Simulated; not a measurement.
## Run report: AlN, single-point calculation

The run: single-point calculation of AlN (P6₃mc, 4 atoms in the cell). Method and program: DFT, HSE06, plane waves, PAW, no spin polarisation (unnamed code).

The structure derives from an entry of the Crystallography Open Database. The geometry comes from this level: r2SCAN. Figures and captions count atoms from 1; the log counts them from 0 in places.

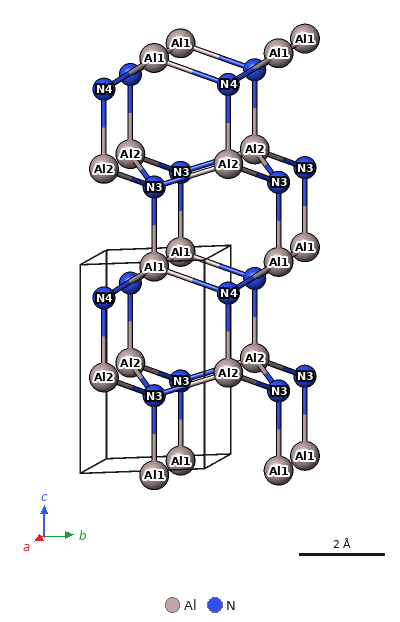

**Figure 1.** The input geometry (ball-and-stick view of the cell of the calculation, repeated 2 × 2 × 2, seen slightly off an axis; atoms are numbered from 1 in the order of the input). Near neighbours in the crystal (not all of them lie inside the picture): Al has 4 N at 1.89 to 1.90 Å; N has 4 Al at 1.89 to 1.90 Å.

Input
```yaml
crystal:
  lattice:
    - [3.1066945025, 0.0, 0.0]
    - [-1.5533472512, 2.6904763609, 0.0]
    - [0.0, 0.0, 4.9785885509]
  atoms:
    - { symbol: Al, position: [0.3333333333, 0.6666666667, -0.0007956041] }
    - { symbol: Al, position: [0.6666666667, 0.3333333333, 0.4992043959] }
    - { symbol: "N", position: [0.3333333333, 0.6666666667, 0.3807956041] }
    - { symbol: "N", position: [0.6666666667, 0.3333333333, 0.8807956041] }
kpoints:
  mp_grid: { grid: [6, 6, 4] }
  band_path:
    path:
      - [0.0, 0.0, 0.0]
      - [0.5, 0.0, 0.0]
      - [0.3333333333, 0.3333333333, 0.0]
      - [0.0, 0.0, 0.5]
      - [0.5, 0.0, 0.5]
      - [0.3333333333, 0.3333333333, 0.5]
    npoints: 1
hamiltonian:
  xc: hse06
scf:
  occupations: { method: fixed }
  n_extra_bands: 5
output:
  forces: true
  stress: true
  eigenvalues: true
  write_density: true
  write_potential: true
  elf: true
  volumetric_format: npy
```

Hardware: 4 threads of Arm Neoverse V2, 24 GiB of memory available, shared host.

Launch command:
```bash
dft run input.yaml --threads 4 --pin off --max-ram 5529MiB --backend cpu --events-out ev --progress --plain --runs-dir out
```

Output
```
Warning: output.stress: scf.convergence.dr2_threshold = 1e-7 eV (the SCF's general default) is looser than the 4e-10 eV advised for a printed stress (1e-10 eV for each atom of the cell: 4). What an SCF threshold leaves in a stress goes as its square root, and in the free energy as the threshold itself, and one threshold admits the most on a small cell: of the crystals measured, under no hybrid functional and no lock of the moments, on runs that ended without the residual-converged pass, on stresses that held no estimate of that error, the worst erred by over 100 MPa in a component at 1e-7 eV an atom and by under 5 at 1e-10. Set scf.convergence.dr2_threshold to 4e-10 eV or tighter. The threshold is an SCF's pass mark: one that does not reach it within its budget of iterations ends unconverged, or closes short of it on a stop that the run arms, and scf.convergence.dr2_threshold's page says what that costs each kind of run
Warning: output.stress: scf.exx.energy_threshold = 1e-6 eV is looser than the 4e-8 eV advised for a stress under a hybrid functional (1e-8 eV for each atom of the cell: 4). Every SCF of the exchange loop can meet its threshold on dr2 while the loop round them stops early: no threshold on dr2 bounds what that leaves in the stress. Set scf.exx.energy_threshold to 4e-8 eV or tighter. The threshold is the loop's pass mark: a loop that does not reach it within its budget of cycles ends unconverged, and scf.exx.energy_threshold's page has the law
scf.n_extra_bands = 5 over 8 filled bands (N_el = 16.0): the run solves 13 bands
Engine: dft, aarch64-unknown-linux-gnu
Pseudopotentials: kind: paw
Pseudopotential: Al, paw, valence charge 3, recommended cutoff 420 eV (normal), Al.paw
Pseudopotential: N, paw, valence charge 5, recommended cutoff 420 eV (normal), N.paw
Functional definition: HSE06
  parameter a = 0.25
  parameter omega = 0.11/bohr
  exchange = pbe_x - a*pbe_x_sr(omega) + a*exact_x_sr(omega)
  correlation = pbe_c
davidson cushion auto → on  (no smearing: the cushion is to keep the highest requested band from converging to the state above it; pin scf.eigensolver.cushion to override)
Crystal: 4 atoms, lattice volume = 41.613 Å³
Basis set: ecut = 420 eV, 809 PW (Γ), exchange–correlation on 48×48×72 points (8 copies of the dense FFT grid, shifted against one another)
Bands: 13, of which v1, the nominal top of the filled ones, is band 8 counted from 1 (7 counted from 0)
Symmetry: 12 space group operations
Space group: P63mc (ITA 186), of the structure as read, at distance tolerance 3.5e-5 Å
k-points: 21 of 144 (time reversal used)
Non-local potential: Al, projectors of the file, l = 0: 2, l = 1: 2, l = 2: 1
Non-local potential: N, projectors of the file, l = 0: 2, l = 1: 2, l = 2: 1
PAW form: soft (Blöchl's): semilocal exchange-correlation on the pseudo side does not see the compensation charge
PAW frozen core: Al, regenerated for the run's functional, and the local potential with it (the file was generated under x = pbe(κ = 0.804, μ = 0.2195149727645171), c = pbe(β = 0.06672455060314922))
PAW frozen core: N, regenerated for the run's functional, and the local potential with it (the file was generated under x = pbe(κ = 0.804, μ = 0.2195149727645171), c = pbe(β = 0.06672455060314922))
PAW one-centre angular grid: Al, 110 points (default); XC on 64 Gauss nodes
PAW one-centre angular grid: N, 110 points (default); XC on 64 Gauss nodes
Initial density: superposition of atomic densities (neutral atoms: chi_scale 0, normalization atom), corrected by the library's trained network
Initial wavefunctions: pseudopotential atomic-orbital guess
Functional: x = pbe(κ = 0.804, μ = 0.2195149727645171), c = pbe(β = 0.06672455060314922), warm-up for x = pbe(κ = 0.804, μ = 0.2195149727645171) + 0.25 (exact − pbe) at short range (hse, ω = 0.20786987370883472 Å⁻¹), c = pbe(β = 0.06672455060314922); HSE06 as pw.x's `hse` composes it (authors' and Libxc's form: `xc: wpbeh`)
SCF iter   1: F=—  HF=-1848.482200 eV  |F-HF|=—  |Δ(HF+E_count)|=         —  Δρ=7.99e-4  dr2=1.06e-4  ethr=1.77e-3  ⟨swp⟩=2.0  Hψ=2129  notcnv=0
preconditioner: auto → none  [insulator: Δε(μ)=4.229 eV  Ē_g=13.847 eV  n_scr=2 (ndim 8)  ℏωp=23.0 eV  f_vac=0.000]
SCF iter   2: F=-1848.482505 eV  HF=-1848.482439 eV  |F-HF|=6.57e-5  |Δ(HF+E_count)|=   2.40e-4  Δρ=4.08e-4  dr2=2.78e-5  ethr=6.64e-7  ⟨swp⟩=5.2  Hψ=1087  notcnv=0  defer=3
SCF 1 stopped early in 2 iterations: F = -1848.482505 eV  dr2 = 2.78e-5
  greatest PAW one-centre occupation: 0.788 electrons in one spin orbital (limit 2), on the N atom at site 3 (counted from 0), in its partial waves of l = 0
Initial density: handed on by an earlier stage of this run
Initial wavefunctions: those handed on with the density
Functional: x = pbe(κ = 0.804, μ = 0.2195149727645171) + 0.25 (exact − pbe) at short range (hse, ω = 0.20786987370883472 Å⁻¹), c = pbe(β = 0.06672455060314922); HSE06 as pw.x's `hse` composes it (authors' and Libxc's form: `xc: wpbeh`)
Exchange kernel: α = 0.2500, screened, ω = 0.2079 Å⁻¹, Wigner–Seitz truncation, v(0) = 1043.2921 eV·Å³, q-mesh 6×6×4, nearest image of the exchange supercell L = 18.64 Å, pair-density grid 15×15×24, without the augmentation charges, whose exchange is taken in its separable form by FFT convolution over the k-point mesh (sized by the pseudopotential files, 18×18×36 at the most), smooth part of the exact exchange by density-matrix convolution
Frozen-core exchange: fock
SCF iter   1: F=—  HF=-1849.422490 eV  |F-HF|=—  |Δ(HF+E_count)|=         —  Δρ=6.28e-3  dr2=7.66e-3  ethr=1.74e-6  ⟨swp⟩=8.0  Hψ=1634  notcnv=0
preconditioner: auto → none  [insulator: Δε(μ)=5.551 eV  Ē_g=15.889 eV  n_scr=2 (ndim 8)  ℏωp=23.0 eV  f_vac=0.000]
SCF iter   2: F=—  HF=-1849.419631 eV  |F-HF|=—  |Δ(HF+E_count)|=   2.86e-3  Δρ=2.83e-3  dr2=2.15e-3  ethr=1.74e-6  ⟨swp⟩=3.8  Hψ=926  notcnv=0
iter 3 solved again at ethr=1.53e-8 eV; its pass at ethr=1.74e-6 eV (dr2=2.45e-6 eV) is discarded
SCF iter   3: F=—  HF=-1849.418933 eV  |F-HF|=—  |Δ(HF+E_count)|=   6.97e-4  Δρ=9.32e-5  dr2=4.48e-4  ethr=1.53e-8  ⟨swp⟩=3.8  Hψ=1637  notcnv=0  defer=3
SCF iter   4: F=—  HF=-1849.423783 eV  |F-HF|=—  |Δ(HF+E_count)|=   4.85e-3  Δρ=5.00e-4  dr2=8.08e-5  ethr=1.53e-8  ⟨swp⟩=6.6  Hψ=1496  notcnv=0  defer=15
SCF iter   5: F=—  HF=-1849.423764 eV  |F-HF|=—  |Δ(HF+E_count)|=   1.89e-5  Δρ=4.89e-5  dr2=6.13e-6  ethr=1.53e-8  ⟨swp⟩=4.0  Hψ=1037  notcnv=0
SCF iter   6: F=-1849.423815 eV  HF=-1849.423815 eV  |F-HF|=2.13e-7  |Δ(HF+E_count)|=   5.01e-5  Δρ=6.19e-5  dr2=1.94e-6  ethr=3.66e-9  ⟨swp⟩=5.1  Hψ=1204  notcnv=0  defer=3
SCF 2 stopped early in 6 iterations: F = -1849.423815 eV  dr2 = 1.94e-6
  Residual-converged pass: ⟨swp⟩=3.0  Hψ=639  notcnv=0  max |occ|·‖R‖ = 6.3e-6 eV (tolerance 6.7e-6 eV)  dr2=1.93e-6  dr2_onsite=6.64e-8  max |Δocc| = 0.0e0
  greatest PAW one-centre occupation: 0.788 electrons in one spin orbital (limit 2), on the N atom at site 2 (counted from 0), in its partial waves of l = 0
hybrid outer 1: dexx = +5.536e-3 eV, tail = 1.03e-5 eV
Exchange kernel: α = 0.2500, screened, ω = 0.2079 Å⁻¹, Wigner–Seitz truncation, v(0) = 1043.2921 eV·Å³, q-mesh 6×6×4, nearest image of the exchange supercell L = 18.64 Å, pair-density grid 15×15×24, without the augmentation charges, whose exchange is taken in its separable form by FFT convolution over the k-point mesh (sized by the pseudopotential files, 18×18×36 at the most), smooth part of the exact exchange by density-matrix convolution
Frozen-core exchange: fock
SCF iter   1: F=—  HF=-1849.423807 eV  |F-HF|=—  |Δ(HF+E_count)|=         —  Δρ=2.15e-5  dr2=6.84e-8  ethr=3.22e-7  ⟨swp⟩=2.6  Hψ=648  notcnv=0
preconditioner: auto → none  [insulator: Δε(μ)=5.599 eV  Ē_g=15.898 eV  n_scr=2 (ndim 8)  ℏωp=23.0 eV  f_vac=0.000]
SCF iter   2: F=—  HF=-1849.423808 eV  |F-HF|=—  |Δ(HF+E_count)|=   1.82e-7  Δρ=8.53e-6  dr2=2.44e-8  ethr=3.40e-10  ⟨swp⟩=5.2  Hψ=1179  notcnv=0  defer=5
SCF iter   3: F=-1849.423808 eV  HF=-1849.423808 eV  |F-HF|=1.96e-9  |Δ(HF+E_count)|=   6.13e-9  Δρ=2.88e-6  dr2=1.15e-9  ethr=1.35e-10  ⟨swp⟩=3.0  Hψ=673  notcnv=0  defer=2
SCF 3 converged in 3 iterations: F = -1849.423808 eV  dr2 = 1.15e-9
  Residual-converged pass: ⟨swp⟩=3.0  Hψ=693  notcnv=0  max |occ|·‖R‖ = 5.0e-7 eV (tolerance 6.3e-7 eV)  dr2=1.20e-9  dr2_onsite=5.37e-10  max |Δocc| = 0.0e0
```

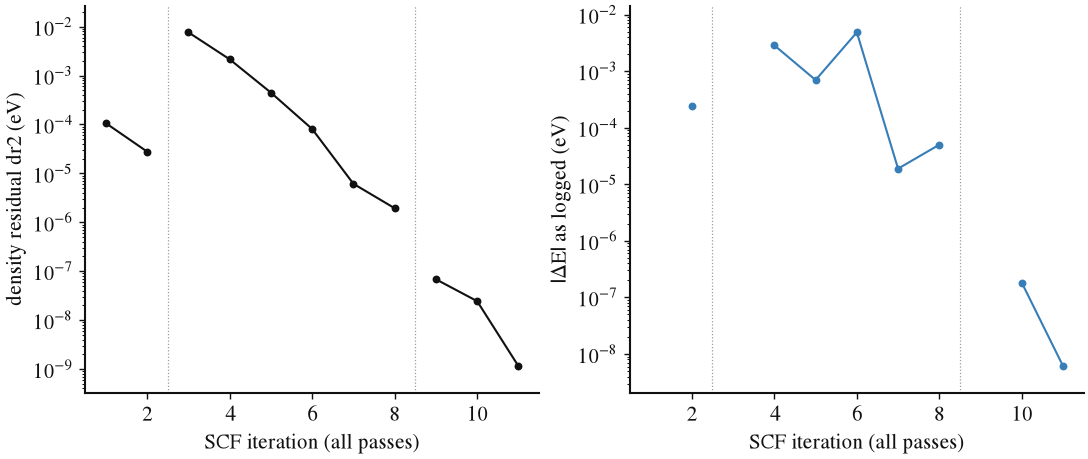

**Figure 2.** Convergence of the self-consistent field: density residual dr2 and size of the energy change against the SCF iteration. The run starts with a semilocal functional; after that each stretch between dotted lines is one SCF of the hybrid functional between two exact rebuilds of the exchange operator by the outer loop. Early passes are stopped at a loose threshold. The passes take 2, 6 and 3 iterations.

```
hybrid outer 2: dexx = +1.214e-7 eV, tail = 5.00e-9 eV, Δε = 1.85e-3 eV (about 5.19e-5 eV left of the loop's levels), ΔF = 3.52e-4 eV/Å (tail 1.15e-4)
NSCF: frozen V_eff on 6 k-points
hybrid SCF converged: 2 outer / 9 inner (+2 warm-up), last move |dexx| = 1.21e-7 eV, tail = 5.00e-9 eV
Stability not checked: this state was not tested for a lower state beside it, because the functional holds exact exchange (a hybrid, or Hartree-Fock), whose exchange loop this test does not read (fock_operator; see scf.lower_state_search)
Free energy (F): -1849.423808 eV
Frozen-core exchange: fock
Harris-Foulkes:  -1849.423808 eV  (|F-HF|=1.96e-9)
Internal energy: -1849.423808 eV  (E = F + TS)
E sigma→0 (E₀):  -1849.423808 eV
Fermi energy:    6.272013 eV
--- Per-component energies (eV) ---
  E_band       = 8.361399
  E_kinetic    = 320.364607
  E_local      = -446.623528  (includes V_loc(G=0)·N_el)
  E_nonlocal   = 108.499130
  E_hartree    = 156.028423
  E_xc         = -165.312653
  E_vxc        = -174.022852  (∫ρ·V_xc dr)
  E_exx        = -35.898568  (= α·E_x^exact, valence–valence)
  E_paw        = -1193.776989  (= ΣΔE_a)
  E_vpaw       = -40.115468  (= ΣTr[D̂ρ^β])
  E_aug_tail   = 0.000192  (compensation charges beyond the density's cutoff)
  E_ewald      = -592.570436
  E_core_change = -0.133989  (= ΣΔE_core)
  E_smearing   = -0.000000  (= −TS)
  E_closure    = 0.000003  (closes the sum)
  Σ components = -1849.423808   (vs F -1849.423808, Δ=4.55e-13)
--- Forces (eV/Å), atoms counted from 1 ---
  atom   1  Al    -0.00000000    -0.00000000    -0.01033617
  atom   2  Al     0.00000000     0.00000000    -0.01033617
  atom   3  N      0.00000000     0.00000000     0.01029488
  atom   4  N     -0.00000000    -0.00000000     0.01029488
  max |Σ_I F_I| component: 8.26e-5 eV/Å
--- Stress (GPa, compression-positive) ---
       -0.547213      -0.000000       0.000000
        0.000000      -0.547213       0.000000
        0.000000       0.000000      -0.835601
  P = ⅓ Tr σ = -0.6433 GPa (-6.433 kbar)
--- Band table (eV; the first three rows and the last of 21) ---
  k-point 0: bands = ["-10.4073", "-8.1290", "-0.2158", "5.3280", "5.3280", "6.0403", "6.0403", "6.2720", "11.8711", "14.4638", "18.7571", "19.0866", "19.0866"]
  k-point 1: bands = ["-10.1542", "-8.5844", "0.6498", "5.0062", "5.4268", "5.4268", "5.9302", "5.9302", "12.8657", "14.5927", "18.3598", "19.0461", "19.0461"]
  k-point 2: bands = ["-9.4605", "-9.4605", "2.6890", "2.6890", "5.6728", "5.6728", "5.6728", "5.6728", "14.2654", "14.2654", "18.3208", "18.3208", "19.4116"]
  k-point 20: bands = ["-7.7023", "-7.7023", "1.0521", "1.0521", "2.1075", "2.1075", "5.4039", "5.4039", "15.1722", "15.1722", "15.6146", "15.6146", "20.2331"]
```

File bands.tsv
```
# k_distance	band_0	band_1	band_2	band_3	band_4	band_5	band_6	band_7	band_8	band_9	band_10	band_11	band_12
# fermi_ev = 6.272013
# lock_threshold_ev = 1e-6
# [0, 0, 0] at k_distance = 0.000000
# [0.5, 0, 0] at k_distance = 1.167672
# [0.3333333333, 0.3333333333, 0] at k_distance = 1.841827
# [0, 0, 0.5] at k_distance = 3.330494
# [0.5, 0, 0.5] at k_distance = 4.498166
# [0.3333333333, 0.3333333333, 0.5] at k_distance = 5.172321
# levels_relative_to = fermi_ev
# free_energy_ev = -1849.423808
# largest_residual_norms_ev = 2.131e-4 2.130e-4 3.234e-4 3.224e-4 4.166e-4 6.861e-4 4.004e-4 4.005e-4 6.946e-4 9.499e-4 1.102e-3 1.095e-3 2.222e-3
0.000000	-16.679283	-14.401038	-6.487826	-0.944049	-0.944049	-0.231732	-0.231732	0.000000	5.599089	8.191755	12.485110	12.814555	12.814555
1.167672	-14.586216	-13.848064	-5.890895	-4.510598	-3.618391	-2.280132	-1.880938	-0.757332	7.154165	7.202563	9.768459	12.066647	12.509295
1.841827	-14.020917	-14.020917	-5.200102	-4.073427	-4.073427	-2.677327	-2.572770	-2.572770	6.342629	9.942742	11.349921	11.349921	13.458188
3.330494	-15.732492	-15.732492	-3.582967	-3.582967	-0.599187	-0.599187	-0.599187	-0.599187	7.993377	7.993377	12.048746	12.048746	13.139613
4.498166	-14.191377	-14.191377	-6.057079	-6.057079	-1.598182	-1.598182	-1.478515	-1.478515	6.665200	6.665200	10.814259	10.814259	13.806329
5.172321	-13.974296	-13.974296	-5.219921	-5.219921	-4.164556	-4.164556	-0.868126	-0.868126	8.900188	8.900188	9.342563	9.342563	13.961096
```

File rho_z.tsv
```
# z_ang	rho[e/angstrom^3]
# format = dft-planar-average/11
# lattice	3.106694502	-0.000000000	0.000000000
# lattice	-1.553347251	2.690476361	0.000000000
# lattice	0.000000000	0.000000000	4.978588551
# sites	4
# site	13	0.000000000	1.793650907	-0.003960985
# site	13	1.553347251	0.896825454	2.485333290
# site	7	0.000000000	1.793650907	1.895824635
# site	7	1.553347251	0.896825454	4.385118910
0.000000	3.665749e-1
0.138294	2.701848e-1
0.276588	2.020964e-1
0.414882	1.604391e-1
0.553177	1.418141e-1
0.691471	1.415641e-1
0.829765	1.556652e-1
0.968059	1.834867e-1
1.106353	2.289697e-1
1.244647	2.982383e-1
1.382941	3.963889e-1
1.521235	5.158940e-1
1.659530	6.274327e-1
1.797824	7.022503e-1
1.936118	7.293185e-1
2.074412	7.002451e-1
2.212706	6.121574e-1
2.351000	4.881152e-1
2.489294	3.665749e-1
2.627588	2.701848e-1
2.765883	2.020964e-1
2.904177	1.604391e-1
3.042471	1.418141e-1
3.180765	1.415641e-1
3.319059	1.556652e-1
3.457353	1.834867e-1
3.595647	2.289697e-1
3.733941	2.982383e-1
3.872236	3.963889e-1
4.010530	5.158940e-1
4.148824	6.274327e-1
4.287118	7.022503e-1
4.425412	7.293185e-1
4.563706	7.002451e-1
4.702000	6.121574e-1
4.840294	4.881152e-1
```

File v_z.tsv
```
# z_ang	v_es[eV]	v_tot[eV]
# format = dft-planar-average/11
# xc	hse06
# density_cutoff_ev	1680
# datasets	Al=:simpson_from_first_knot:soft:fock:shift=0	N=:simpson_from_first_knot:soft:fock:shift=0
# lattice	3.106694502	-0.000000000	0.000000000
# lattice	-1.553347251	2.690476361	0.000000000
# lattice	0.000000000	0.000000000	4.978588551
# sites	4
# site	13	0.000000000	1.793650907	-0.003960985
# site	13	1.553347251	0.896825454	2.485333290
# site	7	0.000000000	1.793650907	1.895824635
# site	7	1.553347251	0.896825454	4.385118910
0.000000	1.956004e0	-8.040629e0
0.138294	2.971721e0	-6.376479e0
0.276588	3.377502e0	-5.222950e0
0.414882	3.808101e0	-3.995098e0
0.553177	4.654478e0	-2.580796e0
0.691471	5.993521e0	-1.112218e0
0.829765	7.539594e0	4.063269e-1
0.968059	8.752241e0	1.450408e0
1.106353	9.296867e0	1.699424e0
1.244647	8.778327e0	7.279272e-1
1.382941	6.974359e0	-1.654948e0
1.521235	4.224519e0	-4.948125e0
1.659530	1.098748e0	-8.526848e0
1.797824	-1.566985e0	-1.154711e1
1.936118	-2.987749e0	-1.331636e1
2.074412	-2.879383e0	-1.348375e1
2.212706	-1.560771e0	-1.221672e1
2.351000	2.785834e-1	-1.015744e1
2.489294	1.956004e0	-8.040629e0
2.627588	2.971721e0	-6.376479e0
2.765883	3.377502e0	-5.222950e0
2.904177	3.808101e0	-3.995098e0
3.042471	4.654478e0	-2.580796e0
3.180765	5.993521e0	-1.112218e0
3.319059	7.539594e0	4.063269e-1
3.457353	8.752241e0	1.450408e0
3.595647	9.296867e0	1.699424e0
3.733941	8.778327e0	7.279272e-1
3.872236	6.974359e0	-1.654948e0
4.010530	4.224519e0	-4.948125e0
4.148824	1.098748e0	-8.526848e0
4.287118	-1.566985e0	-1.154711e1
4.425412	-2.987749e0	-1.331636e1
4.563706	-2.879383e0	-1.348375e1
4.702000	-1.560771e0	-1.221672e1
4.840294	2.785834e-1	-1.015744e1
```

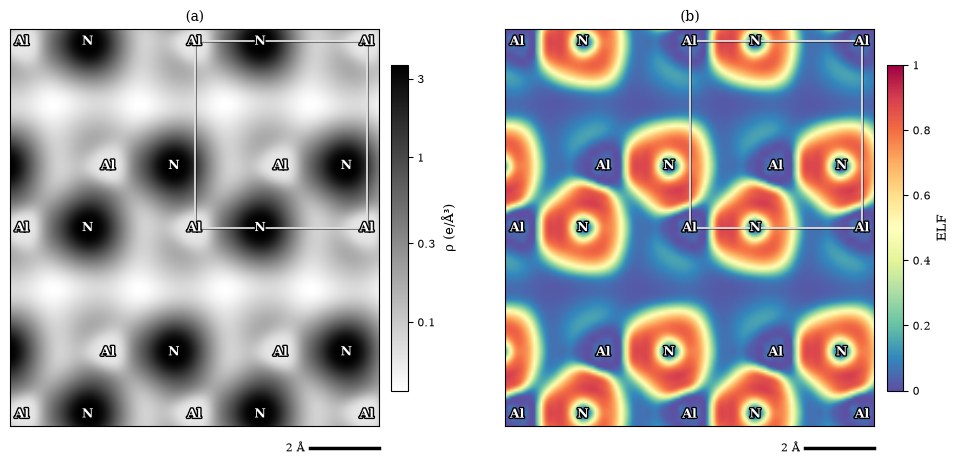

**Figure 3.** (a) valence electron density; (b) electron localisation function on the (110) plane of the conventional cell. Atoms in the plane: Al and N. Al–N (1.89 Å): ρ at the midpoint is about 0.7 e/Å³; the ELF peaks at about 0.90 between the atoms (a polar covalent bond). Away from the nuclei the density in this plane falls to 0.04 e/Å³ at its lowest. In a PAW calculation such maps are meaningful between the atoms, not at the nuclei.

Results in brief

```csv
quantity,value
outcome,converged
space group (tolerance 0.01 Å),P6₃mc (186)
electrons treated,16
free energy,−1849.4238 eV
Fermi energy,6.272 eV
gap on the k-point mesh,5.60 eV
pressure,−0.64 GPa
largest force (length of the vector),0.010 eV/Å
wall time,11 s (CPU time 39 s)
peak memory,0.83 GiB
```

Notes

The program warns: the exchange loop's threshold is looser than advised for the stress; the SCF threshold is looser than advised for the printed stress.
